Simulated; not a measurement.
**SiC (F-43m):Zr_Si, thermodynamic levels from a 54-atom cell**

Charge states of Zr_Si in SiC (F-43m), set against the band edges. Model: a cell of 54 host atoms with 1 Si taken out and 1 Zr put in.

Main program and level: unnamed code; place-levels on r2SCAN runs: charge-transition levels and formation energies with image-charge correction and potential alignment at the atomic sites; PAW set soft_1.

**What experiment says.**

For SiC, cubic 3C zincblende (literature value), “Insight into the structural, elastic and electronic properties of a new orthorhombic 6O-SiC polytype” (2020, pmc:7200658) quotes earlier work: band gap (indirect gap) 2.4 eV [literature value; measurement temperature and method not stated].

### Step 1. Starting point

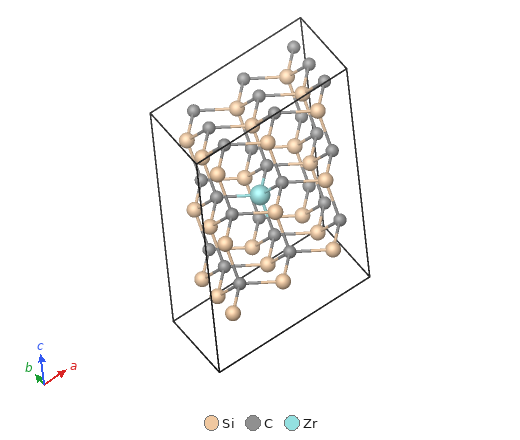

The starting structure, seen slightly off an axis (silicon light orange, carbon grey, zirconium light teal).

The cell holds 54 atoms: 26 Si, 27 C and 1 Zr. Cell: a = 9.242 Å, b = 9.242 Å, c = 9.242 Å, α = 60.0°, β = 60.0°, γ = 60.0°. It derives from SiC (space group F-43m). Nearest the centre at fractional (0.333, 0.667, 0.667): Zr35 at 0.00 Å, C30 at 1.89 Å, C34 at 1.89 Å, C36 at 1.89 Å, C18 at 1.89 Å, Si25 at 3.08 Å, Si23 at 3.08 Å, Si13 at 3.08 Å.

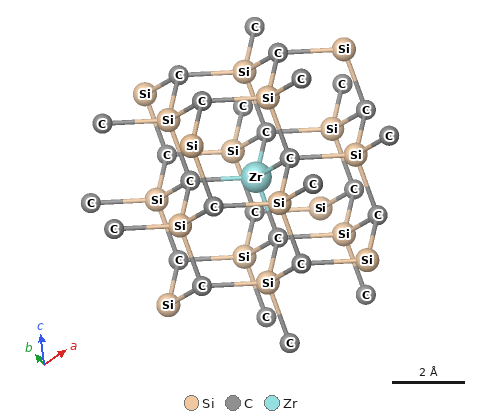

The atoms within 5 Å of the centre.

Known beforehand: the electronic dielectric constant, 7.06, and the static one, 10.43, computed on the host (DFPT, PBEsol, on the r2SCAN cell), and a cell off the functional's own equilibrium shifts the ionic part.

The cell's shortest repeat is 9.2 Å.

### Step 2. The runs of each charge state

Levels follow from differences of total energies between charge states, each relaxed by itself.

Each atom starts 0.05 Å or so off its site in a random direction: a symmetric start keeps its symmetry, and would miss off-centre moves and Jahn–Teller distortions. Forces are taken on a 2×2×2 shifted mesh. The cell holds 1 electron more than the neutral one, with a uniform background that keeps it neutral on the whole. The electron count is odd, so at least one spin is unpaired; this run locks the moment at 1 μB.

The sampling was tested on the host first: at the k-points planned (1x1x1 shifted 0.25 0.25 0.25) its energy lies 0.119 eV an atom from the dense-mesh value, so the final energies take a denser sampling.

One of the inputs; charge, spin and start change from state to state.

The input, qm1_M1.relax/input.yaml:

```yaml
crystal:
  lattice:
    - [0.0, 6.53488873, 6.53488873]
    - [6.53488873, 0.0, 6.53488873]
    - [6.53488873, 6.53488873, 0.0]
  atoms:
    - { symbol: Si, position: [0.0, 0.0, 0.0] }
    - { symbol: C, position: [0.08333333, 0.08333333, 0.08333333] }
[... 2 atom lines left out ...]
    - { symbol: Si, position: [0.0, 0.0, 0.66666667] }
    - { symbol: C, position: [0.08333333, 0.08333333, 0.75] }
[... 6 atom lines left out ...]
    - { symbol: Si, position: [0.0, 0.66666667, 0.0] }
    - { symbol: C, position: [0.08333333, 0.75, 0.08333333] }
[... 2 atom lines left out ...]
    - { symbol: Si, position: [0.0, 0.66666667, 0.66666667] }
    - { symbol: C, position: [0.08333333, 0.75, 0.75] }
[... 2 atom lines left out ...]
    - { symbol: Si, position: [0.33333333, 0.0, 0.33333333] }
[... 1 atom line left out ...]
    - { symbol: Si, position: [0.33333333, 0.0, 0.66666667] }
[... 1 atom line left out ...]
    - { symbol: Si, position: [0.33333333, 0.33333333, 0.0] }
    - { symbol: C, position: [0.41666667, 0.41666667, 0.08333333] }
[... 2 atom lines left out ...]
    - { symbol: Si, position: [0.33333333, 0.33333333, 0.66666667] }
    - { symbol: C, position: [0.41666667, 0.41666667, 0.75] }
    - { symbol: Si, position: [0.33333333, 0.66666667, 0.0] }
[... 1 atom line left out ...]
    - { symbol: Si, position: [0.33333333, 0.66666667, 0.33333333] }
    - { symbol: C, position: [0.41666667, 0.75, 0.41666667] }
    - { symbol: Zr, position: [0.33333333, 0.66666667, 0.66666667] }
    - { symbol: C, position: [0.41666667, 0.75, 0.75] }
[... 10 atom lines left out ...]
    - { symbol: Si, position: [0.66666667, 0.33333333, 0.66666667] }
[... 3 atom lines left out ...]
    - { symbol: Si, position: [0.66666667, 0.66666667, 0.33333333] }
[... 1 atom line left out ...]
    - { symbol: Si, position: [0.66666667, 0.66666667, 0.66666667] }
    - { symbol: C, position: [0.75, 0.75, 0.75] }
  host:
    repeats: [3, 3, 3]
    atoms:
      - { symbol: Si, position: [0.0, 0.0, 0.0] }
      - { symbol: C, position: [0.25, 0.25, 0.25] }
total_charge: -1
basis:
  ecutwfc: 500
  xc_grid: 2
hamiltonian:
  xc: r2scan
  pseudopotentials: { kind: paw, paw: { folder: soft_1 } }
kpoints:
  mp_grid: { grid: [2, 2, 2], shift: [0.5, 0.5, 0.5] }
magnetization:
  spin_polarized: true
  initial_magnetization: 1
  spin_locking: { lock_magnetization: hard }
scf:
  occupations: { method: fixed }
  max_iter: 100
output:
  forces: true
  charged_corrections:
    epsilon: 7.06
    static_epsilon: 10.43
    defect_position: [0.333333, 0.666667, 0.666667]
relax:
  f_tol: 0.02
  max_steps: 80
  random_displacement: { amplitude: 0.05, seed: 3150 }
checkpoint:
  write: "../qm1_M1.relax.run"
  compress: false
  write_wavefunctions: true
  write_every: 100000
```

Launch:

```bash
$ dft run input.yaml --threads 4 --pin off --max-ram 7536MiB --backend cpu --events-out ev --progress --plain --runs-dir out
```

The run of this state that the levels use, under r2SCAN:

The input, qm1_M1.point/input.yaml:

```yaml
crystal:
  checkpoint: "../qm1_M1.relax.run"
  host: checkpoint
total_charge: -1
basis:
  ecutwfc: 500
  xc_grid: 2
hamiltonian:
  xc: r2scan
  pseudopotentials: { kind: paw, paw: { folder: soft_1 } }
kpoints:
  mp_grid: { grid: [2, 2, 2], shift: [0.5, 0.5, 0.5] }
magnetization:
  spin_polarized: true
  initial_magnetization: 1
  spin_locking: { lock_magnetization: hard }
scf:
  occupations: { method: fixed }
  max_iter: 100
output:
  forces: true
  eigenvalues: true
  charged_corrections:
    epsilon: 7.06
    static_epsilon: 10.43
    defect_position: [0.333333, 0.666667, 0.666667]
  eigenstates: { localisation: true }
  populations: true
  efg: {}
  band_densities: [{ bands: [v1, v1] }, { bands: [c1, c1] }]
  write_density: true
  write_potential: true
  volumetric_format: npy
checkpoint:
  read: "../qm1_M1.relax.run"
  write: "../qm1_M1.point.run"
  compress: false
  write_wavefunctions: false
  write_every: 100000
```

Relaxations under r2SCAN at a 2×2×2 shifted mesh; times on 4 threads of Arm Neoverse V1, shared host:

| charge | moment (μB) | occupations | outcome | steps | largest displacement against the far atoms (Å) | time |
| --- | --- | --- | --- | --- | --- | --- |
| −1 | 1 | fixed | converged | 6 | 0.22 | 5.7 min |
| 0 | 0 | fixed | converged | 5 | 0.20 | 2.2 min |
| +1 | 1 | fixed | converged | 10 | 0.25 | 10 min |

Single points under r2SCAN at a 2×2×2 shifted mesh; times on 4 threads of Arm Neoverse V1, shared host:

| charge | moment (μB) | occupations | outcome | time |
| --- | --- | --- | --- | --- |
| −1 | 1 | fixed | converged | 58 s |
| 0 | 0 | fixed | converged | 25 s |
| +1 | 1 | fixed | converged | 57 s |

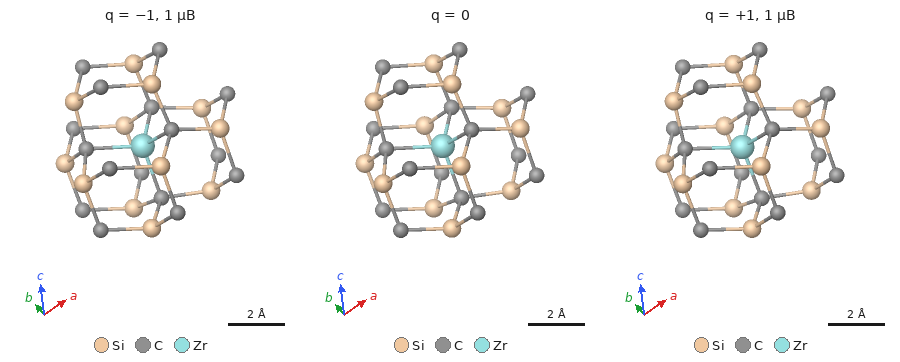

The structures near the centre after relaxation with r2SCAN, by charge.

Distances (Å) from Zr35 to the nearest atoms after relaxation with r2SCAN:

| charge | moment (μB) | 1. | 2. | 3. | 4. | 5. | 6. |
| --- | --- | --- | --- | --- | --- | --- | --- |
| −1 | 1 | C 2.09 | C 2.09 | C 2.10 | C 2.10 | Si 3.10 | Si 3.10 |
| 0 | 0 | C 2.09 | C 2.09 | C 2.09 | C 2.09 | Si 3.11 | Si 3.11 |
| +1 | 1 | C 2.10 | C 2.10 | C 2.10 | C 2.10 | Si 3.07 | Si 3.07 |

### Step 3. place-levels, r2SCAN

A charged cell interacts with its images and the background, and its potential has another zero than the host's. place-levels removes the first by a point-charge model, screened by the static dielectric constant since the ions have relaxed around the charge, and the second by comparing potentials at atoms far from the defect.

The host is a run of the defect-free crystal in the same cutoffs, grids and k-points, so that basis and sampling errors cancel in part in the differences. The host is run in a cell of 2 atoms on a matching mesh. Its band edges are searched through the zone by a band path, so the gap is smaller than, or equal to, that on the mesh. Chemical potentials are energies per atom of Si (diamond) and Zr (hcp), run with the same functional and cutoff.

The input, levels.point.yaml:

```yaml
host:
  run: host.point.run
states: [qm1_M1.point.run, q0.point.run, qp1_M1.point.run]
geometry_from:
  qm1_M1.point.run: qm1_M1.relax.run
  q0.point.run: q0.relax.run
  qp1_M1.point.run: qp1_M1.relax.run
  host.point.run: host.relax.run
chemical_potentials:
  Si:
    energy: -639.06578
    dataset: <sha256 of the dataset>
  Zr:
    energy: -4195.051571
    dataset: "<sha256 of the dataset>"
epsilon: 7.06
static_epsilon: 10.43
vertical:
  - { from: qm1_M1.point.run, to: qm1_M1.point_neutral.run }
  - { from: qp1_M1.point.run, to: qp1_M1.point_neutral.run }
```

Launch:

```bash
$ dft place-levels levels.point.yaml -- --threads 4 --pin off --max-ram 7536MiB
```

Numbers of over 12 decimals in the logs are rounded to 6 here.

What it wrote:

```text
[... repeated set-up lines and file paths are left out, and long positions are rounded to six places ...]
(+1/0) 0.056 eV beneath the valence edge (-0.262 eV without the band-filling correction), in the valence band
(0/-1) 1.766 eV above the valence edge (+2.400 eV without the band-filling correction), in the conduction band
formation energy of charge +1: +2.388 eV with the Fermi level at the valence edge
formation energy of charge 0: +2.332 eV with the Fermi level at the valence edge
formation energy of charge -1: +4.098 eV with the Fermi level at the valence edge
vertical -1 to 0: no energy, since no alignment is typed
  the change from vertical[0].from (qm1_M1.point.run) to vertical[0].to (qm1_M1.point_neutral.run): by its potential at epsilon 7.06 it stands at 0.312 0.645 0.646, with an rms radius of about 4.5 Å (2.6 2.6 2.6 Å across the planes of the cell's vectors); [...]
vertical +1 to 0: no energy, since no alignment is typed
  the change from vertical[1].from (qp1_M1.point.run) to vertical[1].to (qp1_M1.point_neutral.run): by its potential at epsilon 7.06 it stands at 0.405 0.745 0.755, with an rms radius of about 3.3 Å (2.0 1.9 1.8 Å across the planes of the cell's vectors); [...]
  edges by r2scan, gap 1.710 eV; the host is sampled to repeats of 18.48 Å
  the defect's cells are sampled to repeats of 18.48 Å, like sampling
  charge +1: -27628.6869 eV with its correction of +0.508 eV, at epsilon 10.43, aligned at sites: +0.2662 eV, mean over 19 atomic sites at or beyond 4.62 Å from the defect at [0.3333, 0.6667, 0.6667], with -0.000000 for the charge's moments and without [...]
  charge 0: +0.000 eV for its dipole among its images, +0.000 omitted
  charge -1: -27607.7940 eV with its correction of -0.187 eV, at epsilon 10.43, aligned at sites: +0.4291 eV, mean over 19 atomic sites at or beyond 4.62 Å from the defect at [0.3333, 0.6667, 0.6667], with +0.000000 for the charge's moments and without [...]
  of states[2] (qp1_M1.point.run): it parts from the run at its places by a charge that spreads by about 2 Å along one vector (1.3 Å or more is wide), by its potential at epsilon 7.06, taken for that of held ions (one typed too small widens it), where the [...]
  of states[1] (q0.point.run): its alignment with the host at atomic sites is doubtful: the mean over the far sites moves by +0.1420 eV from their farther parts to their nearer, more than 0.05 eV. [...]
  of states[0] (qm1_M1.point.run): it parts from the run at its places by a charge that spreads by about 2.6 Å along one vector (1.3 Å or more is wide), by its potential at epsilon 7.06, taken for that of held ions (one typed too small widens it), where the [...]
  of vertical[0].from (qm1_M1.point.run): stability_check_not_made; [...]
  of vertical[1].from (qp1_M1.point.run): stability_check_not_made; [...]
```

Wall time 0.34 s (4 threads of Arm Neoverse V1, shared host).

Levels between the charges placed, in eV above the valence top:

|  | gap (eV) | (+1/0) | (0/−1) |
| --- | --- | --- | --- |
| r2SCAN | 1.71 | -0.06 | 1.77 |

Corrections by state:

| charge | moment (μB) | image terms and alignment (eV) | band filling (eV) | ε used | over the lowest of its charge, as the program ranks them, band filling apart (eV) |
| --- | --- | --- | --- | --- | --- |
| +1 | 1.0 | 0.508 | -0.206 | 10.43 | 0.000 |
| 0 | 0.0 | 0.000 | - | - | 0.000 |
| −1 | 1.0 | -0.187 | -0.634 | 10.43 | 0.000 |

The charged structures listed were also run neutral, and place-levels reads from each pair, by the potential or the spins, how wide the charge is by which they differ; that can be the carrier of either run.

| charge | rms radius (Å) | spread where it is widest against the cell (Å) | wide from (Å) | reading |
| --- | --- | --- | --- | --- |
| +1 | 3.3 | 1.98 | 1.31 | wide |
| −1 | 4.5 | 2.61 | 1.31 | wide |

The neutral runs of these pairs need not share the spin of the lowest neutral state, and very wide values only mean spread over the cell.

From the program's caveats on the states, each cut to its opening words:

- charge +1 (1 μB): it parts from the run at its places by a charge that spreads by about 2 Å along one vector (1.3 Å or more is wide), by its potential at epsilon 7.06, taken for [...]
- charge +1 (1 μB): a band-filling correction moves a carrier to the host's band edge, which changes its energy by -0.206 eV
- charge +1 (1 μB), −1 (1 μB): flagged: stability check not made
- charge 0: its alignment with the host at atomic sites is doubtful: the mean over the far sites moves by +0.1420 eV from their farther parts to their nearer, more than [...]
- charge −1 (1 μB): it parts from the run at its places by a charge that spreads by about 2.6 Å along one vector (1.3 Å or more is wide), by its potential at epsilon 7.06, taken [...]
- charge −1 (1 μB): a band-filling correction moves a carrier to the host's band edge, which changes its energy by -0.634 eV
- charge −1 (1 μB): its alignment with the host at atomic sites is doubtful: the mean over the far sites moves by +0.1346 eV from their farther parts to their nearer, more than [...]

The host's formation energy from the elements is -0.356 eV per atom; it sets how far the chemical potentials can move.

Formation energies (eV), C-rich (Δμ(C) = 0.00 eV, Δμ(Si) = -0.71 eV, Δμ(Zr) = 0.00 eV):

| charge | Fermi level at the valence top | at the conduction bottom |
| --- | --- | --- |
| +1 | 1.68 | 3.39 |
| 0 | 1.62 | 1.62 |
| −1 | 3.39 | 1.68 |

Formation energies (eV), Si-rich (Δμ(Si) = 0.00 eV, Δμ(C) = -0.71 eV, Δμ(Zr) = 0.00 eV):

| charge | Fermi level at the valence top | at the conduction bottom |
| --- | --- | --- |
| +1 | 2.39 | 4.10 |
| 0 | 2.33 | 2.33 |
| −1 | 4.10 | 2.39 |

Charge transition levels, in eV, zero at the valence-band top of the host:

|  | conduction bottom | valence top |
| --- | --- | --- |
| Zr_Si | 1.71 | 0.00 |

|  | level | energy (eV) |
| --- | --- | --- |
| Zr_Si | (+1/0) | -0.06 |
| Zr_Si | (0/−1) | 1.77 |

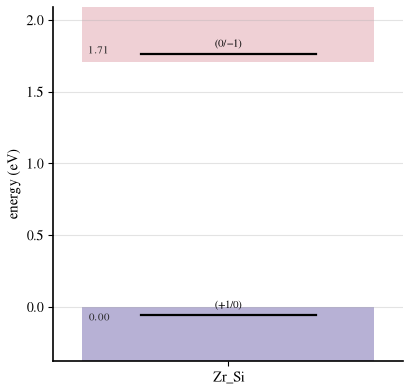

Charge transition levels. Shaded: valence and conduction bands.

### Step 4. What came out

```json
{
  "gap of the host": "1.71 eV (r2SCAN)",
  "level (plus 1/0)": "0.06 eV below the valence top (-0.26 eV above the valence top without the band-filling term)",
  "level (0/minus 1)": "1.77 eV above the valence top, past the conduction bottom (2.40 eV above the valence top without the band-filling term)",
  "lowest of the charges placed, just above the valence top (0.02 eV)": "0",
  "lowest of the charges placed, just below the conduction bottom (0.02 eV)": "0",
  "lowest formation energy at mid-gap of the charges run, C-rich": "1.62 eV",
  "lowest formation energy at mid-gap of the charges run, Si-rich": "2.33 eV"
}
```

Of the charges placed (−1, 0 and +1), 0 is the lowest from 0.02 eV above the valence top to 0.02 eV below the conduction bottom, a gap of 1.71 eV. States placed: +1 at 1 μB; 0 at 0 μB; −1 at 1 μB. Other spin states or structures, where not listed, weren't placed. The program finds carriers beyond a band edge of the host and adds a band-filling term at charge −1 (-0.63 eV) and +1 (-0.21 eV); steps to such a charge show no bound level, and a defect level inside a band would be read the same way. Zr is taken at its element; compounds, which aren't counted here, bound the chemical potentials and would shift these formation energies. The program doubts the alignment of potentials for at least one state, a sign that the cell is small. Keep in mind: r2SCAN makes the gap too small and tends to spread out bound carriers.

Calculation against experiment:

| quantity | measured | r2SCAN |
| --- | --- | --- |
| band gap (least gap of the host) (eV) | 2.4 | 1.71 (-0.69 eV) |

Measured values from pmc:7200658 (2020).

Verdict: The band gap is off by -0.69 eV: a clear miss. Local and semilocal functionals usually give gaps below the measured ones. Zero-point and thermal motion shift the measured gap.

[Logs are printed without paths, hosts, clocks, repeated set-up lines and the standing remarks that a program may print on its own settings, such as how far it seeks lower states.]

[Hosts, paths, dates, database ids (printed as entryN), source tags and the programs' standing remarks are cut or masked in the printed files.]

[Where a table of states has a column of steps, it counts the stored structures, which are thinned; the runs took as many ionic steps or more.]

[A defect's name tells the site on which it was built; relaxed atoms can leave that site.]

[For some hosts the program warned that the k-mesh of the response run may be too coarse for force constants and the static dielectric constant; such warnings are not shown here.]
